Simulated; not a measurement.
This input was run:

```
crystal:
  lattice:
    - [4.7679263224, 0.0, 0.0]
    - [0.0, 4.7679263224, 0.0]
    - [0.0, 0.0, 5.9185938095]
  atoms:
    - { symbol: Ge, position: [0.0, 0.5, 0.6066356785] }
    - { symbol: Ge, position: [0.0, 0.0, 0.3141666152] }
    - { symbol: Ge, position: [0.5, 0.0, 0.6066356785] }
    - { symbol: Sb, position: [0.5, 0.5, 0.322629624] }
    - { symbol: Se, position: [0.0, 0.0, 0.8862113637] }
basis:
  ecutwfc: 420
kpoints:
  mp_grid: { grid: [8, 8, 8] }
  band_path:
    path:
      - [[0.0, 0.0, 0.0], [0.0, 0.5, 0.0], [0.5, 0.5, 0.0], [0.0, 0.0, 0.0], [0.0, 0.0, 0.5], [0.0, 0.5, 0.5], [0.5, 0.5, 0.5], [0.0, 0.0, 0.5]]
      - [[0.0, 0.5, 0.0], [0.0, 0.5, 0.5]]
      - [[0.5, 0.5, 0.0], [0.5, 0.5, 0.5]]
    npoints: 14
hamiltonian:
  xc: pbe
scf:
  occupations: { method: gaussian, width: 0.1 }
  n_extra_bands: 12
output:
  forces: true
  stress: true
  eigenvalues: true
  populations: true
  dos: { projected: true, de: 0.02, nscf_kmesh: { grid: [10, 10, 10] } }
  bader: true
  write_density: true
  write_potential: true
  elf: true
  volumetric_format: npy
```

Run as:
```bash
dft run input.yaml --threads 1 --pin off --max-ram 2560MiB --backend cpu --events-out ev --progress --plain --runs-dir out
```

What will the band structure and density of states look like? The path is Γ–X–M–Γ–Z–R–A–Z|X–R|M–A.

A metal: 3 bands cross the Fermi level along this path. At A the nearest levels lie 1.25 eV below and 0.26 eV above the Fermi level. The density of states at the Fermi level is about 2.3 per eV and cell (mean within 0.25 eV), or 0.46 per atom. By projected weight, the states within 0.3 eV of the Fermi level are Ge 4p (50 %), Sb 5p (25 %) and Se 4p (15 %).

The structure is an invented one, so it need not be a known or stable phase.

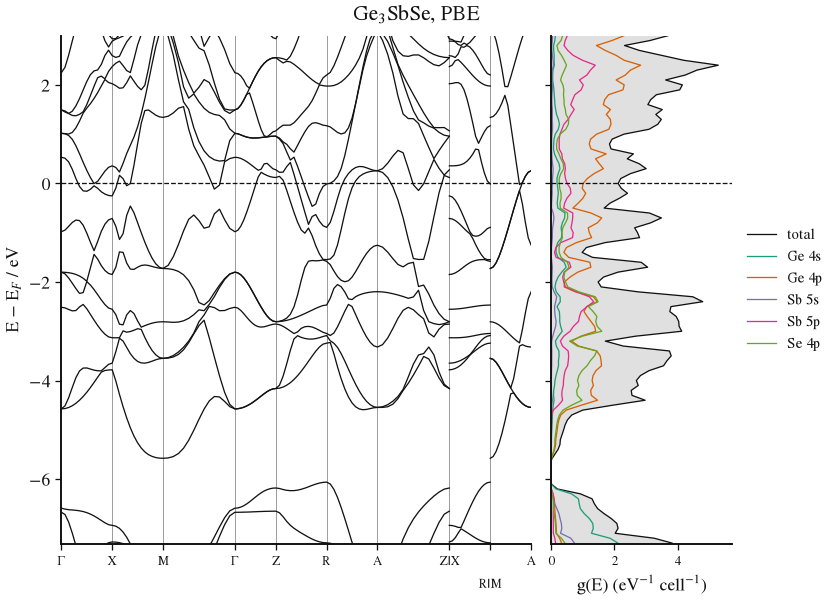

Band structure and density of states. Energies are counted from the Fermi level. The partial curves are projected on Löwdin-orthogonalised atomic shells.

Cost: the PBE single point behind this (5 atoms in its input) took 2.7 min (wall time) on one thread of Arm Neoverse V2, with a peak memory of 0.79 GiB. The host was shared with other jobs. The program was a development build.
